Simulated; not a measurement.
Geometry relaxation of C$_{2}$H$_{8}$OZn

C$_{2}$H$_{8}$OZn, computed with RKS PBE0-D4/def2-SVP.

The input holds or restrains some coordinates. Forces given for the steps count only the free coordinates. Figures and captions count atoms from 1; the log counts them from 0 in places.

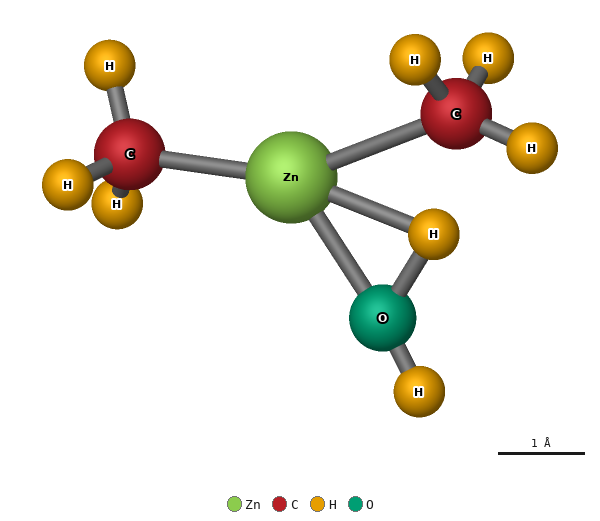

**Figure 1.** The input geometry (ball-and-stick view, seen at a tilt). Sticks mark near contacts.

Input file
```yaml
crystal:
  periodic: [false, false, false]
  atoms:
    - {symbol: Zn, position_ang: [-0.086300, -0.329800, -0.131900]}
    - {symbol: C, position_ang: [0.732300, 1.335900, 1.127400]}
    - {symbol: C, position_ang: [-0.332300, -2.285500, -0.584300]}
    - {symbol: H, position_ang: [-0.094200, 1.536300, -0.073400]}
    - {symbol: O, position_ang: [-0.763700, 1.261100, -1.047900]}
    - {symbol: H, position_ang: [1.733000, 0.904400, 1.216000]}
    - {symbol: H, position_ang: [0.900500, 2.411100, 1.058100]}
    - {symbol: H, position_ang: [0.206700, 1.176100, 2.070000]}
    - {symbol: H, position_ang: [0.296500, -2.561000, -1.424300]}
    - {symbol: H, position_ang: [-1.362000, -2.469000, -0.871500]}
    - {symbol: H, position_ang: [-0.092700, -2.948300, 0.238700]}
    - {symbol: H, position_ang: [-1.137800, 1.968700, -1.576900]}
basis:
  gaussian: {orbitals: def2-SVP}
hamiltonian: {xc: pbe0, dispersion: d4}
relax: {f_tol: 0.04, max_steps: 150, escape_saddle: false, constraints: [{distance: [0, 4]}, {distance: [1, 3]}, {distance: [0, 1]}, {distance: [3, 4]}]}
```

Launch command:
```bash
dft run in.yaml --threads 8 --pin off --events-out ev --progress --plain --max-ram 19148MiB
```

What the program printed
```
Functional definition: PBE0
  name "PBE0"
  cite "Adamo & Barone, J. Chem. Phys. 110, 6158 (1999) doi:10.1063/1.478522"
  cite "Perdew, Burke & Ernzerhof, Phys. Rev. Lett. 77, 3865 (1996) doi:10.1103/PhysRevLett.77.3865"
  parent pbe
  parameter a = 0.25
  parameter kappa = 0.804
  parameter beta = 0.06672455060314922
  exchange = (1 - a)*pbe_x(kappa = kappa, mu = beta*pi^2/3) + a*exact_x
  correlation = pbe_c(beta = beta)
1220 factors; integrals over basis functions are off by at most 3.5e-4 eV
mean field evaluation 1: about -52635.8339 eV, gradient 7.8e1 eV
mean field evaluation 2: about -52627.6113 eV, gradient 1.0e2 eV
mean field evaluation 4: about -52648.3144 eV, gradient 3.8e0 eV
mean field evaluation 8: about -52648.4146 eV, gradient 6.1e-2 eV
mean field evaluation 16: about -52648.4146 eV, gradient 5.3e-5 eV
mean field -52648.41456850 eV, -1934.7935490154 hartree, gradient 5.3e-5 eV, S^2 0.000000; 0 other end points of the search recorded, 0 dependent functions left out
the calculation of the forces begins
reference -52648.41460249 eV, -1934.7935502642 hartree; 29, 29 occupied and 84, 84 virtual orbitals, 1220 factors
relax step   1: F+E_penalty+E_count = -52648.56101657 eV  Δ(F+E_penalty+E_count) = +0.000e0 eV  max|allowed force component| = 1.192e0 eV/Å  Δτ_max = 0.0000 Å  (25 SCF iters, accepted)
  distance Zn 0 - O 4 held at 1.956755 Å   reaction = -5.5970e-1 eV/Å
  distance C 1 - H 3 held at 1.471456 Å   reaction = +3.7381e-1 eV/Å
  distance Zn 0 - C 1 held at 2.242877 Å   reaction = +7.4352e-2 eV/Å
  distance H 3 - O 4 held at 1.213926 Å   reaction = +1.1764e0 eV/Å
these checks for a lower state are left out or cut short: starts, cluster_reference, orbital_swaps, neighbouring_geometries, increment
1220 factors; integrals over basis functions are off by at most 4.7e-4 eV
mean field -52648.48933810 eV, -1934.7962967474 hartree, gradient 1.2e-5 eV, S^2 0.000000; 0 other end points of the search recorded, 0 dependent functions left out
[... from here on the field's lines of each further geometry are left out, up to the last ...]
relax step   2: F+E_penalty+E_count = -52648.63660353 eV  Δ(F+E_penalty+E_count) = -7.559e-2 eV  max|allowed force component| = 5.152e-1 eV/Å  Δτ_max = 0.0606 Å  (31 SCF iters, accepted)
relax step   3: F+E_penalty+E_count = -52648.66089331 eV  Δ(F+E_penalty+E_count) = -2.429e-2 eV  max|allowed force component| = 2.033e-1 eV/Å  Δτ_max = 0.0807 Å  (29 SCF iters, accepted)
relax step   4: F+E_penalty+E_count = -52648.68026429 eV  Δ(F+E_penalty+E_count) = -1.937e-2 eV  max|allowed force component| = 2.094e-1 eV/Å  Δτ_max = 0.0616 Å  (30 SCF iters, accepted)
relax step   5: F+E_penalty+E_count = -52648.67591447 eV  Δ(F+E_penalty+E_count) = +4.350e-3 eV  max|allowed force component| = 1.338e0 eV/Å  Δτ_max = 0.1620 Å  (29 SCF iters, rejected (line search))
relax step   6: F+E_penalty+E_count = -52648.70434421 eV  Δ(F+E_penalty+E_count) = -2.408e-2 eV  max|allowed force component| = 1.333e-1 eV/Å  Δτ_max = 0.0808 Å  (29 SCF iters, accepted)
relax step   7: F+E_penalty+E_count = -52648.71070400 eV  Δ(F+E_penalty+E_count) = -6.360e-3 eV  max|allowed force component| = 1.076e0 eV/Å  Δτ_max = 0.0955 Å  (29 SCF iters, accepted)
relax step   8: F+E_penalty+E_count = -52648.75078550 eV  Δ(F+E_penalty+E_count) = -4.008e-2 eV  max|allowed force component| = 3.248e-1 eV/Å  Δτ_max = 0.1500 Å  (31 SCF iters, accepted)
relax step   9: F+E_penalty+E_count = -52648.76380031 eV  Δ(F+E_penalty+E_count) = -1.301e-2 eV  max|allowed force component| = 1.066e-1 eV/Å  Δτ_max = 0.1535 Å  (30 SCF iters, accepted)
the calculation of the forces begins
reference -52648.61768042 eV, -1934.8010132406 hartree; 29, 29 occupied and 84, 84 virtual orbitals, 1220 factors
relax step  10: F+E_penalty+E_count = -52648.76627766 eV  Δ(F+E_penalty+E_count) = -2.477e-3 eV  max|allowed force component| = 2.070e-2 eV/Å  Δτ_max = 0.0385 Å  (31 SCF iters, accepted)
  distance Zn 0 - O 4 held at 1.956755 Å   reaction = -4.1142e-1 eV/Å
  distance C 1 - H 3 held at 1.471456 Å   reaction = +1.2087e-1 eV/Å
  distance Zn 0 - C 1 held at 2.242877 Å   reaction = +1.6624e-1 eV/Å
  distance H 3 - O 4 held at 1.213926 Å   reaction = +3.1245e-1 eV/Å
1220 factors; integrals over basis functions are off by at most 3.9e-4 eV
mean field evaluation 96: about -52648.6176 eV, gradient 5.7e-5 eV
```

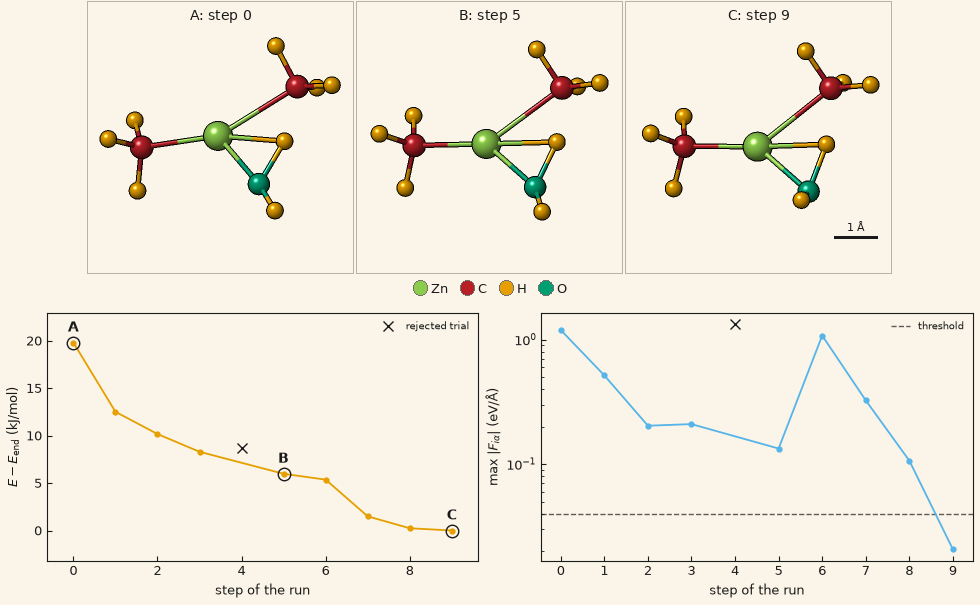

**Figure 2.** Frames of the restrained relaxation (ball-and-stick view, seen at a tilt) above the curves, on which the letters mark them (the first geometry is step 0 here and step 1 in the log).

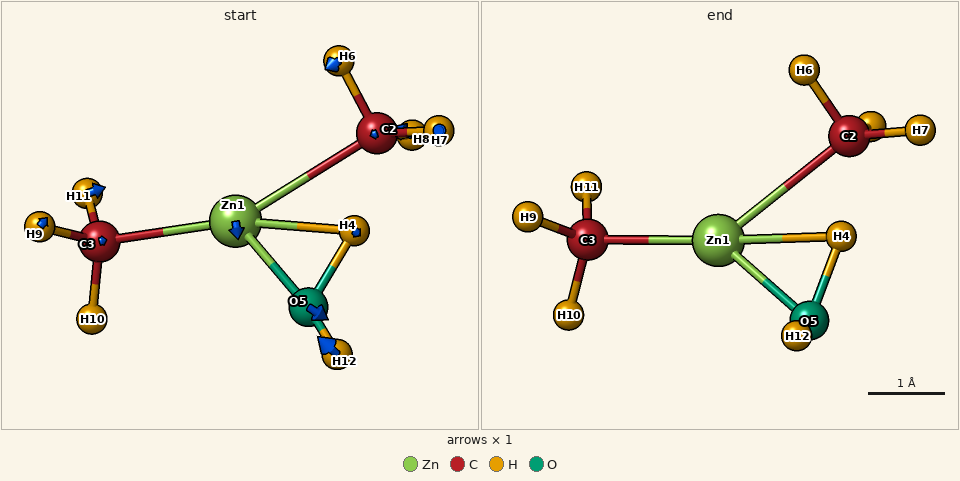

**Figure 3.** Before (left) and after (right) the restrained relaxation, at one scale (ball-and-stick view, seen at a tilt). The blue arrows give the displacements, at true length. After 9 geometry steps the energy has fallen by 19.8 kJ/mol. The largest force component goes from 1.2 to 0.021 eV/Å. The line search rejected the trial step at point 4 (counted from 0) and went back. H12 moves most after the best rigid fit: 0.42 Å. Largest moves by element: H 0.42 Å, O 0.35 Å, Zn 0.26 Å, C 0.12 Å. Among the contacts that change: Zn1–C3 2.022 → 1.948 Å, C3–H10 1.085 → 1.101 Å, C2–H6 1.093 → 1.104 Å, O5–H12 0.959 → 0.965 Å. Among the angles that change: Zn1–O5–H12 173.1° → 123.5°, C3–Zn1–O5 129.7° → 144.2°, C2–Zn1–C3 152.6° → 138.3°. (Atoms are counted from 1 in the order of the input.)

```
mean field -52648.61764688 eV, -1934.8010120082 hartree, gradient 1.3e-5 eV, S^2 0.000000; 1 other end points of the search recorded, 0 dependent functions left out
the calculation of the forces begins
reference -52648.61768042 eV, -1934.8010132406 hartree; 29, 29 occupied and 84, 84 virtual orbitals, 1220 factors
Total energy: -52648.76631119 eV, -1934.8064753207 hartree
Atom 0 at    -0.303334    -0.253966    -0.259040 Å, force     0.235252    -0.231807     0.225035 eV/Å
Atom 1 at     0.709846     1.238064     1.074305 Å, force    -0.135247    -0.086200    -0.180377 eV/Å
Atom 2 at    -0.323309    -2.183127    -0.531289 Å, force    -0.000861    -0.005388     0.000168 eV/Å
Atom 3 at    -0.193793     1.595900    -0.030490 Å, force    -0.135452    -0.078771    -0.118642 eV/Å
Atom 4 at    -1.020981     1.447421    -0.906464 Å, force     0.066532     0.416644     0.098802 eV/Å
Atom 5 at     1.730828     0.838810     0.941487 Å, force    -0.006645     0.003863    -0.001581 eV/Å
Atom 6 at     0.834894     2.329379     1.193390 Å, force    -0.011110    -0.005367    -0.004103 eV/Å
Atom 7 at     0.326480     0.877768     2.044489 Å, force    -0.000572    -0.001310    -0.003750 eV/Å
Atom 8 at     0.392200    -2.478860    -1.315766 Å, force    -0.003060     0.000755     0.004222 eV/Å
Atom 9 at    -1.321823    -2.526548    -0.844650 Å, force     0.000105    -0.000806    -0.001256 eV/Å
Atom 10 at    -0.050823    -2.723287     0.388701 Å, force    -0.000493     0.004186    -0.000286 eV/Å
Atom 11 at    -0.780184     1.838445    -1.754672 Å, force    -0.008448    -0.015798    -0.018231 eV/Å
Dipole moment:     0.149208     0.119839    -0.215807 e Å
```

Trajectory as extended XYZ (Å, eV, eV/Å), 9 of the 10 frames kept, from step=1 to step=10
```
12
Properties=species:S:1:pos:R:3:forces:R:3 step=1 energy=-52648.56102
Zn   -0.0863   -0.3298   -0.1319   -0.0056  -0.8359  -0.1027
C     0.7323    1.3359    1.1274   -0.3983  -0.7226  -0.4224
C    -0.3323   -2.2855   -0.5843    0.2497   1.1921   0.4340
H    -0.0942    1.5363   -0.0734   -0.3890   0.0001  -0.6872
O    -0.7637    1.2611   -1.0479    0.4812   0.6693   0.7552
H     1.7330    0.9044    1.2160    0.3277  -0.1602   0.0196
H     0.9005    2.4111    1.0581    0.0140   0.4695  -0.1522
H     0.2067    1.1761    2.0700   -0.1491  -0.0749   0.3816
H     0.2965   -2.5610   -1.4243    0.3748  -0.0732  -0.4626
H    -1.3620   -2.4690   -0.8715   -0.5855  -0.0002  -0.1441
H    -0.0927   -2.9483    0.2387    0.1553  -0.3148   0.4993
H    -1.1378    1.9687   -1.5769   -0.0752  -0.1493  -0.1185
12
Properties=species:S:1:pos:R:3:forces:R:3 step=2 energy=-52648.63660
Zn   -0.1109   -0.3369   -0.1734    0.0997  -0.3153   0.1662
C     0.7179    1.2938    1.1245   -0.1878  -0.4716  -0.2471
C    -0.3189   -2.2636   -0.5668    0.1027   0.5152   0.1713
H    -0.0926    1.5492   -0.0768   -0.5100  -0.1813  -0.6998
O    -0.7660    1.2845   -1.0515    0.5237   0.6779   0.7648
H     1.7275    0.8585    1.1968    0.0700  -0.0097  -0.0087
H     0.8842    2.3779    1.0283    0.0329   0.1486  -0.0028
H     0.2103    1.1438    2.0894   -0.0329  -0.0151   0.0357
H     0.3266   -2.5387   -1.4107    0.0653  -0.0692  -0.1040
H    -1.3611   -2.4449   -0.8586   -0.1238  -0.0701  -0.0471
H    -0.0743   -2.9115    0.2832    0.0293  -0.0605   0.0948
H    -1.1428    1.9879   -1.5844   -0.0691  -0.1488  -0.1233
12
Properties=species:S:1:pos:R:3:forces:R:3 step=3 energy=-52648.66089
Zn   -0.1464   -0.3303   -0.2127    0.1707   0.1357   0.2210
C     0.7135    1.2624    1.1118   -0.1286  -0.2320  -0.1541
C    -0.3139   -2.2392   -0.5504   -0.0163  -0.0652   0.0027
H    -0.1008    1.5713   -0.0742   -0.4213  -0.2531  -0.6836
O    -0.7652    1.3218   -1.0591    0.4693   0.6205   0.7406
H     1.7334    0.8359    1.1528   -0.0797   0.0285  -0.0313
H     0.8703    2.3589    1.0617   -0.0094  -0.0893   0.0483
H     0.2175    1.0641    2.0791    0.0466   0.0330  -0.0725
H     0.3476   -2.5410   -1.3811   -0.0469  -0.0109   0.0665
H    -1.3531   -2.4644   -0.8489    0.0947  -0.0363   0.0324
H    -0.0620   -2.8516    0.3315   -0.0261   0.0288  -0.0780
H    -1.1411    2.0123   -1.6106   -0.0531  -0.1597  -0.0921
12
Properties=species:S:1:pos:R:3:forces:R:3 step=4 energy=-52648.68026
Zn   -0.1792   -0.3090   -0.2532    0.1584   0.2437   0.2125
C     0.7109    1.2370    1.1063   -0.2201  -0.1294  -0.3055
C    -0.3079   -2.2202   -0.5374   -0.0132  -0.1876  -0.0586
H    -0.1073    1.5853   -0.0661   -0.3081  -0.1202  -0.4854
O    -0.7969    1.3719   -1.0421    0.4688   0.1548   0.8317
H     1.7261    0.8020    1.1140   -0.0352  -0.0097  -0.0295
H     0.8757    2.3308    1.0950    0.0127  -0.0078   0.0490
H     0.2278    1.0117    2.0720    0.0087  -0.0055  -0.0315
H     0.3669   -2.5381   -1.3505   -0.0287  -0.0096   0.0416
H    -1.3354   -2.4865   -0.8361    0.0330  -0.0275   0.0109
H    -0.0512   -2.8018    0.3623   -0.0051   0.0244  -0.0254
H    -1.1295    2.0171   -1.6641   -0.0710   0.0744  -0.2094
12
Properties=species:S:1:pos:R:3:forces:R:3 step=5 energy=-52648.67591 accepted=F
Zn   -0.2599   -0.2569   -0.3150    0.0609   0.2095   0.0438
C     0.6979    1.2114    1.0841   -0.1046   0.1910  -0.1731
C    -0.2956   -2.1933   -0.5127   -0.0469  -0.2025   0.0127
H    -0.1217    1.6552   -0.0545    0.0339  -0.2062  -0.0421
O    -0.8739    1.4741   -0.9900   -0.2976   0.8772  -0.9752
H     1.6847    0.7070    0.9895   -0.1815   0.1811   0.0272
H     0.9230    2.2959    1.2262   -0.0306  -0.3990  -0.0445
H     0.2335    0.8730    2.0328    0.0637   0.0735  -0.1706
H     0.4056   -2.5366   -1.2934   -0.0260   0.0513   0.0446
H    -1.3016   -2.5539   -0.7981    0.1235   0.0638   0.0619
H    -0.0091   -2.6946    0.4304   -0.0568   0.0684  -0.1228
H    -1.0829    2.0187   -1.7993    0.4621  -0.9080   1.3381
12
Properties=species:S:1:pos:R:3:forces:R:3 step=7 energy=-52648.71070
Zn   -0.2551   -0.2584   -0.3044    0.1086  -0.0267   0.1033
C     0.7046    1.2186    1.0841   -0.1368   0.0330  -0.2512
C    -0.2996   -2.2039   -0.5242   -0.0257   0.0818   0.0297
H    -0.1199    1.6414   -0.0589   -0.0958  -0.2063  -0.1062
O    -0.9183    1.4634   -0.9558   -0.0760   0.8382  -0.7529
H     1.7015    0.7419    1.0187   -0.0699   0.0431  -0.0044
H     0.9112    2.3007    1.1982   -0.0092  -0.0826  -0.0068
H     0.2363    0.9052    2.0345    0.0129   0.0077  -0.0607
H     0.3969   -2.5377   -1.3091    0.0198   0.0110  -0.0161
H    -1.3078   -2.5471   -0.8081    0.0138   0.0147   0.0084
H    -0.0182   -2.7158    0.4103   -0.0091   0.0217  -0.0196
H    -1.0315    1.9917   -1.7852    0.2674  -0.7355   1.0765
12
Properties=species:S:1:pos:R:3:forces:R:3 step=8 energy=-52648.75078
Zn   -0.2705   -0.2540   -0.2813    0.1490  -0.1911   0.1253
C     0.7073    1.2312    1.0857   -0.2433  -0.1601  -0.3100
C    -0.3082   -2.1850   -0.5307    0.0047  -0.0044   0.0226
H    -0.1768    1.5811   -0.0373    0.0033   0.1513  -0.0613
O    -0.9869    1.4469   -0.9313    0.0107   0.3986  -0.0761
H     1.7060    0.7717    0.9815    0.0204   0.0223  -0.0075
H     0.8884    2.3161    1.1754   -0.0084   0.0086   0.0007
H     0.2873    0.9064    2.0526   -0.0158   0.0222  -0.0027
H     0.4022   -2.5041   -1.3091    0.0149  -0.0017  -0.0197
H    -1.3106   -2.5258   -0.8330   -0.0147   0.0043  -0.0109
H    -0.0396   -2.7081    0.3996    0.0070  -0.0180   0.0148
H    -0.8985    1.9235   -1.7722    0.0721  -0.2318   0.3248
12
Properties=species:S:1:pos:R:3:forces:R:3 step=9 energy=-52648.76380
Zn   -0.3109   -0.2555   -0.2455    0.2370  -0.1356   0.2453
C     0.7068    1.2366    1.0843   -0.1739  -0.0612  -0.2391
C    -0.3203   -2.1807   -0.5351   -0.0283  -0.0114   0.0171
H    -0.1858    1.6113   -0.0239   -0.1246  -0.1889  -0.1646
O    -1.0099    1.4506   -0.9006    0.0034   0.3398   0.1529
H     1.7168    0.8120    0.9507    0.0168   0.0122   0.0227
H     0.8540    2.3275    1.1745    0.0216   0.0099   0.0294
H     0.3163    0.9054    2.0608    0.0023  -0.0067   0.0120
H     0.3915   -2.4615   -1.3280   -0.0032  -0.0122  -0.0007
H    -1.3205   -2.5232   -0.8448    0.0123  -0.0136  -0.0083
H    -0.0401   -2.7301    0.3773    0.0028   0.0074  -0.0096
H    -0.7979    1.8077   -1.7697    0.0337   0.0603  -0.0570
12
Properties=species:S:1:pos:R:3:forces:R:3 step=10 energy=-52648.76628
Zn   -0.3033   -0.2540   -0.2590    0.2353  -0.2318   0.2250
C     0.7098    1.2381    1.0743   -0.1352  -0.0862  -0.1804
C    -0.3233   -2.1831   -0.5313   -0.0009  -0.0054   0.0002
H    -0.1938    1.5959   -0.0305   -0.1355  -0.0788  -0.1186
O    -1.0210    1.4474   -0.9065    0.0665   0.4166   0.0988
H     1.7308    0.8388    0.9415   -0.0066   0.0039  -0.0016
H     0.8349    2.3294    1.1934   -0.0111  -0.0054  -0.0041
H     0.3265    0.8778    2.0445   -0.0006  -0.0013  -0.0037
H     0.3922   -2.4789   -1.3158   -0.0031   0.0008   0.0042
H    -1.3218   -2.5265   -0.8447    0.0001  -0.0008  -0.0013
H    -0.0508   -2.7233    0.3887   -0.0005   0.0042  -0.0003
H    -0.7802    1.8384   -1.7547   -0.0084  -0.0158  -0.0182
```

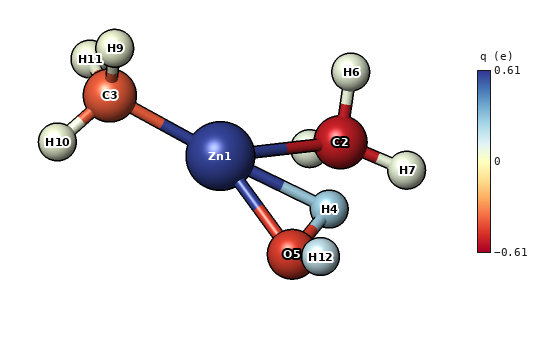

**Figure 4.** Mulliken charges, as the colour of each atom (ball-and-stick view, seen at a tilt; atoms are numbered from 1 in the order of the input). By element: Zn +0.58, C −0.53 to −0.39, H +0.05 to +0.26 and O −0.46 e.

Summary

- outcome: converged under the restraints of the input
- total energy: −52648.7663 eV
- mean-field energy: −52648.6177 eV
- dispersion energy: −0.1486 eV
- SCF solution under orbital rotations: stable
- largest force (length of the vector) at the end, held atoms and coordinates included: 0.433 eV/Å
- dipole moment: 1.39 D
- hardware: 8 threads of Arm Neoverse V1, 23 GiB of memory available, shared host
- wall time: 13 s (CPU time 80 s)
- peak memory: 0.28 GiB
